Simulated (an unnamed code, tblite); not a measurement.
# The cluster PdI2: which isomer is lowest

Aim: relax the candidate shapes of the cluster PdI2 that a cheap search turned up, and see how the levels of theory order them.

Computed with the unnamed code, Gaussian basis. Level: relaxed with r2SCAN-D4/def2-TZVP, singlet.

7 further runs of the same task are left out: 2 that didn't finish, 5 set aside as unsound or not needed.

## 1. Starting geometry

3 atoms, charge 0, spin multiplicity 1.

Atoms are counted from 1 here; the program's logs count them from 0.

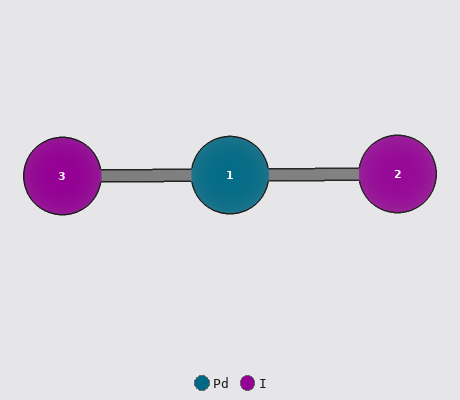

Start geometry, drawn with palladium blue, iodine purple; atoms are numbered from 1 in the order of the file.

I, Pd take a core potential in the def2 sets. No spin-orbit coupling is included.

A search from random starts with GFN2-xTB found 3 distinct shapes; 2 go on here. The structure above is candidate A, which lies 0.00 eV above the lowest at that level; B lies 2.00 eV above the lowest at that level.

## 2. Relaxing candidate A

Contents of in.yaml:

```yaml
crystal:
  periodic: [false, false, false]
  atoms:
    - {symbol: Pd, position_ang: [-0.000800, 0.000260, 0.000630]}
    - {symbol: I, position_ang: [-0.979110, 1.255250, -1.890960]}
    - {symbol: I, position_ang: [0.979910, -1.255510, 1.890330]}
basis:
  gaussian: {orbitals: def2-TZVP}
hamiltonian: {xc: r2scan, dispersion: d4}
scf: {lower_state_search: "off"}
output: {orbitals: {seedname: orbitals}}
relax: {f_tol: 0.02, max_steps: 100}
```

On the command line:

```
$ dft run in.yaml --threads 4 --pin off --events-out ev --progress --plain --max-ram 3916MiB
```

Log, cut to the lines that bear on the results:

```text
Functional definition: r2SCAN
  name "r2SCAN"
  cite "Furness, Kaplan, Ning, Perdew & Sun, J. Phys. Chem. Lett. 11, 8208 (2020) doi:10.1021/acs.jpclett.0c02405"
  cite "Furness, Kaplan, Ning, Perdew & Sun, J. Phys. Chem. Lett. 11, 9248 (2020) doi:10.1021/acs.jpclett.0c03077"
  parent r2scan
[...]
1093 factors; their error is unknown
[...]
mean field -19691.21982265 eV, -723.6389812943 hartree, gradient 8.8e-6 eV, S^2 0.000000; 0 other end points of the search recorded, 0 dependent functions left out
[...]
reference -19691.21983321 eV, -723.6389816821 hartree; 34, 34 occupied and 106, 106 virtual orbitals, 1093 factors
WARN: the results are in doubt because the forces break the atoms' symmetry
relax step   1: F+E_penalty+E_count = -19691.24311343 eV  Δ(F+E_penalty+E_count) = +0.000e0 eV  max|allowed force component| = 1.509e-1 eV/Å  Δτ_max = 0.0000 Å  (127 SCF iters, accepted)
[...]
relax step   2: F+E_penalty+E_count = -19691.24647018 eV  Δ(F+E_penalty+E_count) = -3.357e-3 eV  max|allowed force component| = 5.699e-2 eV/Å  Δτ_max = 0.0286 Å  (56 SCF iters, accepted)
[...]
relax step   3: F+E_penalty+E_count = -19691.24708098 eV  Δ(F+E_penalty+E_count) = -6.108e-4 eV  max|allowed force component| = 2.566e-3 eV/Å  Δτ_max = 0.0078 Å  (108 SCF iters, accepted)
Total energy: -19691.24709154 eV, -723.6399834073 hartree
Atom 0 at    -0.000481     0.000188     0.000376 Å, force     0.000872     0.000326    -0.000247 eV/Å
Atom 1 at    -0.987503     1.265839    -1.906727 Å, force     0.000830    -0.001785     0.002566 eV/Å
Atom 2 at     0.987985    -1.266027     1.906350 Å, force    -0.001702     0.001459    -0.002319 eV/Å
Dipole moment:    -0.000006     0.000057     0.000042 e Å
In doubt: the forces break the atoms' symmetry
Checks for a lower state left out: stability, starts, cluster_reference, orbital_swaps, neighbouring_geometries, increment
```

It took 59 s on 4 threads of Arm Neoverse N1, shared host.

Along the way:

```
step  energy from step 1 (eV)  largest force component (eV/Å)
   1                   0.0000                          0.1509
   2                  -0.0034                          0.0570
   3                  -0.0040                          0.0026
```

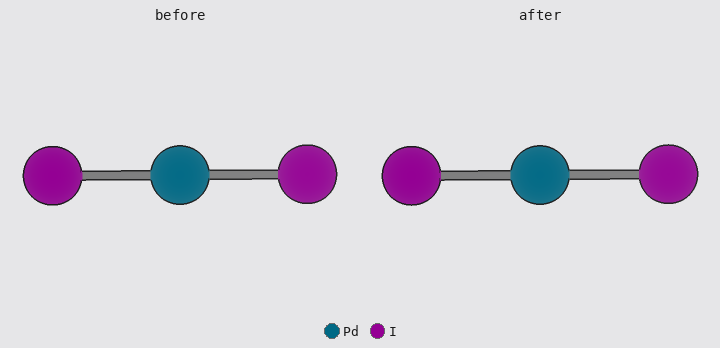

Before and after, at one scale.

Close pairs (by a distance rule), those that changed most:

```
  bond  before (Å)  after (Å)  change (Å)
Pd1–I3       2.472      2.493      +0.021
Pd1–I2       2.472      2.493      +0.021
```

## 3. Relaxing candidate B

Contents of in.yaml:

```yaml
crystal:
  periodic: [false, false, false]
  atoms:
    - {symbol: Pd, position_ang: [-1.575220, -1.309700, 0.172260]}
    - {symbol: I, position_ang: [2.095940, 0.471370, 0.290750]}
    - {symbol: I, position_ang: [-0.520720, 0.838330, -0.463010]}
basis:
  gaussian: {orbitals: def2-TZVP}
hamiltonian: {xc: r2scan, dispersion: d4}
scf: {lower_state_search: "off"}
output: {orbitals: {seedname: orbitals}}
relax: {f_tol: 0.02, max_steps: 100}
```

Launched as before.

Log, cut to the lines that bear on the results:

```text
Functional definition: r2SCAN
  name "r2SCAN"
  cite "Furness, Kaplan, Ning, Perdew & Sun, J. Phys. Chem. Lett. 11, 8208 (2020) doi:10.1021/acs.jpclett.0c02405"
  cite "Furness, Kaplan, Ning, Perdew & Sun, J. Phys. Chem. Lett. 11, 9248 (2020) doi:10.1021/acs.jpclett.0c03077"
  parent r2scan
[...]
1093 factors; their error is unknown
[...]
mean field -19690.72619418 eV, -723.6208407826 hartree, gradient 2.1e-6 eV, S^2 0.000000; 0 other end points of the search recorded, 0 dependent functions left out
[...]
reference -19690.72620743 eV, -723.6208412694 hartree; 34, 34 occupied and 106, 106 virtual orbitals, 1093 factors
relax step   1: F+E_penalty+E_count = -19690.75561656 eV  Δ(F+E_penalty+E_count) = +0.000e0 eV  max|allowed force component| = 5.145e-1 eV/Å  Δτ_max = 0.0000 Å  (24 SCF iters, accepted)
[...]
relax step   3: F+E_penalty+E_count = -19690.78841086 eV  Δ(F+E_penalty+E_count) = -4.762e-3 eV  max|allowed force component| = 5.249e-2 eV/Å  Δτ_max = 0.0502 Å  (28 SCF iters, accepted)
[...]
relax step   4: F+E_penalty+E_count = -19690.78959521 eV  Δ(F+E_penalty+E_count) = -1.184e-3 eV  max|allowed force component| = 1.023e-2 eV/Å  Δτ_max = 0.0357 Å  (29 SCF iters, accepted)
Total energy: -19690.78960875 eV, -723.6231712249 hartree
Atom 0 at    -1.711043    -1.301775     0.137684 Å, force    -0.005896    -0.006369     0.001244 eV/Å
Atom 1 at     2.208614     0.567410     0.277464 Å, force     0.010227     0.000950     0.001971 eV/Å
Atom 2 at    -0.497571     0.734364    -0.415147 Å, force    -0.004331     0.005419    -0.003215 eV/Å
Dipole moment:    -0.433780    -0.277523     0.013432 e Å
Checks for a lower state left out: stability, starts, cluster_reference, orbital_swaps, neighbouring_geometries, increment
```

Wall time 14 s (4 threads of Arm Neoverse N1, shared host).

The steps of the relaxation:

```
step  energy from step 1 (eV)  largest force component (eV/Å)
   1                   0.0000                          0.5145
   2                  -0.0280                          0.1348
   3                  -0.0328                          0.0525
   4                  -0.0340                          0.0102
```

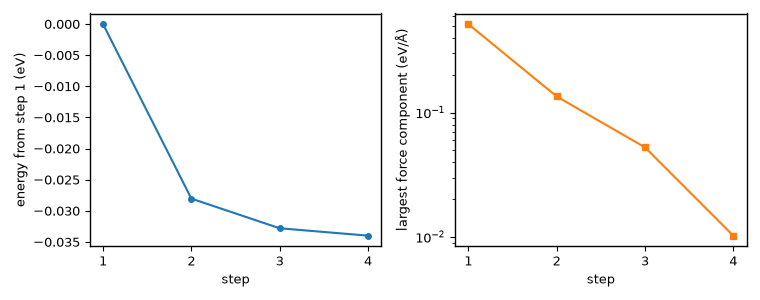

Energy and force, step by step.

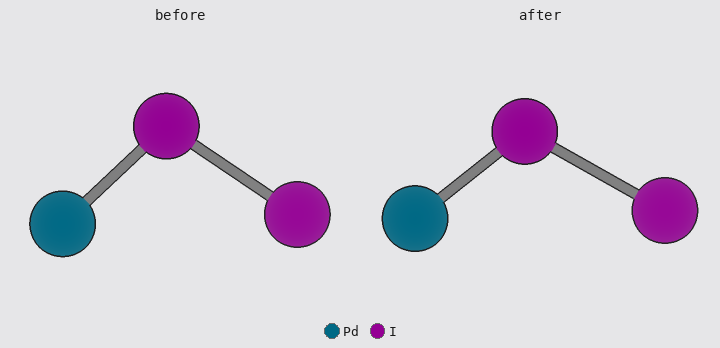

Before and after, at one scale.

Close pairs (by a distance rule), those that changed most:

```
  bond  before (Å)  after (Å)  change (Å)
 I2–I3       2.748      2.798      +0.051
Pd1–I3       2.476      2.434      -0.042
```

## 4. The relaxed candidates

```
candidate  point group      bonds (count, mean Å)  energy above the lowest (kcal/mol)
        A        Dinfh               I–Pd 2, 2.49                                 0.0
        B           Cs  I–Pd 1, 2.43; I–I 1, 2.80                                10.5
```

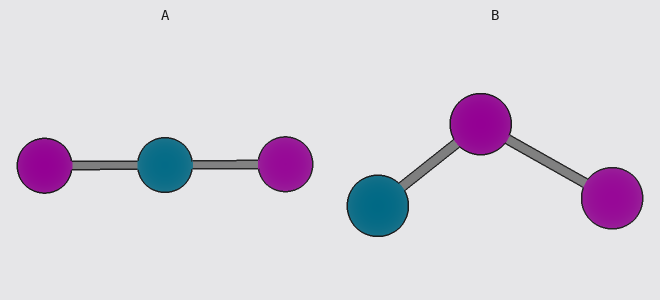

The candidates after relaxation.

## 5. Candidate B, GFN1-xTB

Tight binding, by tblite at 300 K electronic temperature and without a spin-polarisation term:

```python
tblite.interface.Calculator('GFN1-xTB', numbers, positions, charge=0, uhf=0).singlepoint()
```

Energy -336.0861 eV, HOMO -9.54 eV, LUMO -8.62 eV.

## 6. Candidate B, GFN2-xTB

Tight binding, by tblite at 300 K electronic temperature and without a spin-polarisation term:

```python
tblite.interface.Calculator('GFN2-xTB', numbers, positions, charge=0, uhf=0).singlepoint()
```

Energy -330.5142 eV, HOMO -10.60 eV, LUMO -9.79 eV.

## 7. Candidate B, PBE0-D4/def2-TZVP

start.molden holds the orbitals of an earlier run on this state, given as this run's starting guess.

Contents of in.yaml:

```yaml
crystal:
  periodic: [false, false, false]
  atoms:
    - {symbol: Pd, position_ang: [-1.711043, -1.301775, 0.137684]}
    - {symbol: I, position_ang: [2.208614, 0.567410, 0.277464]}
    - {symbol: I, position_ang: [-0.497571, 0.734364, -0.415147]}
basis:
  gaussian: {orbitals: def2-TZVP, initial_orbitals: start.molden}
hamiltonian: {xc: pbe0, dispersion: d4}
scf: {omitted_lower_state_checks: [starts]}
output: {orbitals: {seedname: orbitals}}
```

Launched as before.

Log:

```text
Functional definition: PBE0
  name "PBE0"
  cite "Adamo & Barone, J. Chem. Phys. 110, 6158 (1999) doi:10.1063/1.478522"
  cite "Perdew, Burke & Ernzerhof, Phys. Rev. Lett. 77, 3865 (1996) doi:10.1103/PhysRevLett.77.3865"
  parent pbe
  parameter a = 0.25
  parameter kappa = 0.804
  parameter beta = 0.06672455060314922
  exchange = (1 - a)*pbe_x(kappa = kappa, mu = beta*pi^2/3) + a*exact_x
  correlation = pbe_c(beta = beta)
these checks for a lower state are left out or cut short: starts
1241 factors; their error is unknown
mean field evaluation 1: about -19683.0052 eV, gradient 6.4e0 eV
mean field evaluation 2: about -19683.0833 eV, gradient 2.0e-1 eV
mean field evaluation 4: about -19683.6817 eV, gradient 1.0e0 eV
mean field evaluation 8: about -19683.6823 eV, gradient 9.8e-6 eV
mean field -19683.68234958 eV, -723.3619842680 hartree, gradient 9.8e-6 eV, S^2 0.000000; 0 other end points of the search recorded, 0 dependent functions left out
reference -19683.68238083 eV, -723.3619854163 hartree; 34, 34 occupied and 106, 106 virtual orbitals, 1241 factors
Total energy: -19683.81563755 eV, -723.3668825105 hartree
Checks for a lower state left out: starts
```

It took 3.3 s on 4 threads of Arm Neoverse N1, shared host.

From the report: HOMO -6.26 eV, LUMO -3.85 eV.

## 8. Candidate B, PBE-D4/def2-TZVP

in.yaml, as its differences from that of step 7:

```diff
@@ -8,4 +8,4 @@
   gaussian: {orbitals: def2-TZVP, initial_orbitals: start.molden}
-hamiltonian: {xc: pbe0, dispersion: d4}
+hamiltonian: {xc: pbe, dispersion: d4}
 scf: {omitted_lower_state_checks: [starts]}
-output: {orbitals: {seedname: orbitals}}
+output: {forces: true, orbitals: {seedname: orbitals}}
```

The command is unchanged.

Log, cut to the lines that bear on the results:

```text
Functional definition: PBE
  name "PBE"
  cite "Perdew, Burke & Ernzerhof, Phys. Rev. Lett. 77, 3865 (1996) doi:10.1103/PhysRevLett.77.3865"
  parent pbe
[...]
1093 factors; their error is unknown
[...]
mean field -19683.43347483 eV, -723.3528382895 hartree, gradient 2.2e-5 eV, S^2 0.000000; 0 other end points of the search recorded, 0 dependent functions left out
[...]
reference -19683.43351613 eV, -723.3528398075 hartree; 34, 34 occupied and 106, 106 virtual orbitals, 1093 factors
Total energy: -19683.58687619 eV, -723.3584756858 hartree
Atom 0 at    -1.711043    -1.301775     0.137684 Å, force    -0.100209    -0.176167     0.048934 eV/Å
Atom 1 at     2.208614     0.567410     0.277464 Å, force     0.073517    -0.008133     0.020287 eV/Å
Atom 2 at    -0.497571     0.734364    -0.415147 Å, force     0.026691     0.184300    -0.069221 eV/Å
Dipole moment:    -0.385773    -0.233925     0.006676 e Å
Checks for a lower state left out: starts
```

Run time: 2.5 s. Hardware: 4 threads of Arm Neoverse N1, shared host.

Report: HOMO -5.15 eV, LUMO -4.48 eV.

## 9. Candidate B, r2SCAN-D4/def2-TZVP

in.yaml, as its differences from that of step 8:

```diff
@@ -8,4 +8,4 @@
   gaussian: {orbitals: def2-TZVP, initial_orbitals: start.molden}
-hamiltonian: {xc: pbe, dispersion: d4}
+hamiltonian: {xc: r2scan, dispersion: d4}
 scf: {omitted_lower_state_checks: [starts]}
-output: {forces: true, orbitals: {seedname: orbitals}}
+output: {orbitals: {seedname: orbitals}}
```

Launched as before.

Log:

```text
Functional definition: r2SCAN
  name "r2SCAN"
  cite "Furness, Kaplan, Ning, Perdew & Sun, J. Phys. Chem. Lett. 11, 8208 (2020) doi:10.1021/acs.jpclett.0c02405"
  cite "Furness, Kaplan, Ning, Perdew & Sun, J. Phys. Chem. Lett. 11, 9248 (2020) doi:10.1021/acs.jpclett.0c03077"
  parent r2scan
  parameter k0 = 0.174
  parameter k1 = 0.065
  parameter a1 = 4.9479
  exchange = r2scan_x(k0 = k0, k1 = k1, a1 = a1)
  correlation = r2scan_c
these checks for a lower state are left out or cut short: starts
1093 factors; their error is unknown
mean field evaluation 1: about -19690.7041 eV, gradient 6.0e0 eV
mean field evaluation 2: about -19690.7764 eV, gradient 2.2e-1 eV
mean field evaluation 4: about -19690.7606 eV, gradient 2.3e-1 eV
mean field -19690.76066608 eV, -723.6221076014 hartree, gradient 8.2e-5 eV, S^2 0.000000; 0 other end points of the search recorded, 0 dependent functions left out
reference -19690.76067961 eV, -723.6221080988 hartree; 34, 34 occupied and 106, 106 virtual orbitals, 1093 factors
Total energy: -19690.78960960 eV, -723.6231712561 hartree
Checks for a lower state left out: starts
```

Wall time 4.1 s (4 threads of Arm Neoverse N1, shared host).

HOMO -5.30 eV, LUMO -4.46 eV.

## 10. Candidate B, LDA/def2-TZVP

in.yaml, as its differences from that of step 9:

```diff
@@ -8,3 +8,3 @@
   gaussian: {orbitals: def2-TZVP, initial_orbitals: start.molden}
-hamiltonian: {xc: r2scan, dispersion: d4}
+hamiltonian: {xc: lda}
 scf: {omitted_lower_state_checks: [starts]}
```

Launched as before.

Log:

```text
Functional definition: SPW92
  name "SPW92"
  cite "Dirac, Proc. Camb. Phil. Soc. 26, 376 (1930) doi:10.1017/S0305004100016108"
  cite "Slater, Phys. Rev. 81, 385 (1951) doi:10.1103/PhysRev.81.385"
  cite "Perdew & Wang, Phys. Rev. B 45, 13244 (1992) doi:10.1103/PhysRevB.45.13244"
  exchange = slater_x
  correlation = pw_c
these checks for a lower state are left out or cut short: starts
1093 factors; their error is unknown
mean field evaluation 1: about -19654.7019 eV, gradient 1.4e1 eV
mean field evaluation 2: about -19655.0025 eV, gradient 3.4e-1 eV
mean field evaluation 4: about -19654.9903 eV, gradient 2.0e-1 eV
mean field -19654.99029346 eV, -722.3075706536 hartree, gradient 4.4e-5 eV, S^2 0.000000; 0 other end points of the search recorded, 0 dependent functions left out
reference -19654.99033234 eV, -722.3075720825 hartree; 34, 34 occupied and 106, 106 virtual orbitals, 1093 factors
Total energy: -19654.99033234 eV, -722.3075720825 hartree
Checks for a lower state left out: starts
```

Wall time 1.1 s (4 threads of Arm Neoverse N1, shared host).

From the report: HOMO -5.41 eV, LUMO -4.75 eV.

## 11. Candidate B, CAM-B3LYP-D4/def2-TZVP

in.yaml, as its differences from that of step 10:

```diff
@@ -8,3 +8,3 @@
   gaussian: {orbitals: def2-TZVP, initial_orbitals: start.molden}
-hamiltonian: {xc: lda}
+hamiltonian: {xc: {name: CAM-B3LYP}, dispersion: d4}
 scf: {omitted_lower_state_checks: [starts]}
```

The command is unchanged.

Log, cut to the lines that bear on the results:

```text
Functional definition: CAM-B3LYP
  name "CAM-B3LYP"
  cite "Yanai, Tew & Handy, Chem. Phys. Lett. 393, 51 (2004) doi:10.1016/j.cplett.2004.06.011"
  cite "Iikura, Tsuneda, Yanai & Hirao, J. Chem. Phys. 115, 3540 (2001) doi:10.1063/1.1383587"
  cite "Becke, Phys. Rev. A 38, 3098 (1988) doi:10.1103/PhysRevA.38.3098"
  cite "Lee, Yang & Parr, Phys. Rev. B 37, 785 (1988) doi:10.1103/PhysRevB.37.785"
  cite "Vosko, Wilk & Nusair, Can. J. Phys. 58, 1200 (1980) doi:10.1139/p80-159"
[...]
  # Exact exchange under (alpha + beta erf(omega r))/r, Becke's under what is left of 1/r.
[...]
1181 factors; their error is unknown
241 factors; integrals over basis functions are off by at most 1.5e-4 eV
[...]
mean field -19682.09002143 eV, -723.3034672877 hartree, gradient 1.6e-5 eV, S^2 0.000000; 0 other end points of the search recorded, 0 dependent functions left out
reference -19682.09013341 eV, -723.3034714029 hartree; 34, 34 occupied and 106, 106 virtual orbitals, 1181 factors
Total energy: -19682.23505964 eV, -723.3087973436 hartree
Checks for a lower state left out: starts
```

It took 3.6 s on 4 threads of Arm Neoverse N1, shared host.

HOMO -7.46 eV, LUMO -2.95 eV.

## 12. Candidate B, CCSD(T)/def2-TZVPP

in.yaml, as its differences from that of step 11:

```diff
@@ -7,4 +7,4 @@
 basis:
-  gaussian: {orbitals: def2-TZVP, initial_orbitals: start.molden}
-hamiltonian: {xc: {name: CAM-B3LYP}, dispersion: d4}
+  gaussian: {orbitals: def2-TZVPP, initial_orbitals: start.molden}
+correlation: {method: ccsd_t}
 scf: {omitted_lower_state_checks: [starts]}
```

Same command.

Log, cut to the lines that bear on the results:

```text
Functional definition: HF
  name "HF"
  cite "Fock, Z. Phys. 61, 126 (1930) doi:10.1007/BF01340294"
  parent pbe
[...]
1364 factors; integrals over basis functions are off by at most 8.3e-4 eV
[...]
mean field -19602.14612680 eV, -720.3655833481 hartree, gradient 2.8e-6 eV, S^2 0.000000; 0 other end points of the search recorded, 0 dependent functions left out; unrestricted orbitals would lower it
8 core orbitals not correlated: weight in the atoms' cores, before any rotation towards them, 1.000 or more for the frozen orbitals, at most 0.000 for the correlated occupied ones
reference -19602.14612680 eV, -720.3655833481 hartree; 26, 26 occupied and 122, 122 virtual orbitals, 1364 factors
second order -45.59512499 eV of doubles, -0.00000000 eV of singles
cycle   1  -41.14646988 eV  change     4.4e0 eV  update   2.1e-1
[...]
cycle  19  -42.61808953 eV  change    2.1e-5 eV  update   1.6e-5
perturbative correction -1.35719060 eV, -0.0498758346 hartree
Total energy: -19646.12140693 eV, -721.9816450852 hartree
Checks for a lower state left out: starts
```

It took 57 s on 4 threads of Arm Neoverse N1, shared host; peak memory 1.2 GiB.

From the report: Hartree-Fock HOMO -8.60 eV, LUMO -0.93 eV; T1 0.023. Doubts: restricted state is unstable towards broken spin symmetry.

## 13. B against A

The energies of A at these levels come from its own runs, whose logs aren't repeated here.

```
                 level  B above A (kcal/mol)     time
              GFN1-xTB                  -2.1        -
              GFN2-xTB                 +45.5        -
        HF/def2-TZVPP†                  -6.7         
        LDA/def2-TZVP†                 +11.7    5.8 s
     PBE-D4/def2-TZVP†                  +8.0     11 s
  r2SCAN-D4/def2-TZVP†                 +10.5     25 s
     PBE0-D4/def2-TZVP                  +2.7     20 s
CAM-B3LYP-D4/def2-TZVP                  +2.7     22 s
       MP2/def2-TZVPP†                  -8.1         
      CCSD/def2-TZVPP†                  +2.9         
   CCSD(T)/def2-TZVPP†                 +10.5  6.4 min
```

Times add the two runs. † marks a level with a doubtful state (flagged, unstable, out of aufbau order, or strongly spin-contaminated); such levels are left out of the summary. CCSD(T)/def2-TZVPP is no safe reference here (restricted state is unstable towards broken spin symmetry).

## 14. What came out

```
                                                         quantity                  value
B above A, range of the levels free of doubt, tight binding aside  +2.7 to +2.7 kcal/mol
                                          levels that put B lower               GFN1-xTB
```

**Reading.** The levels disagree on B and A: 1 of 4 put B lower. The search was small, so a lower isomer may exist. Only singlets are compared; another spin may lie lower and prefer another shape.
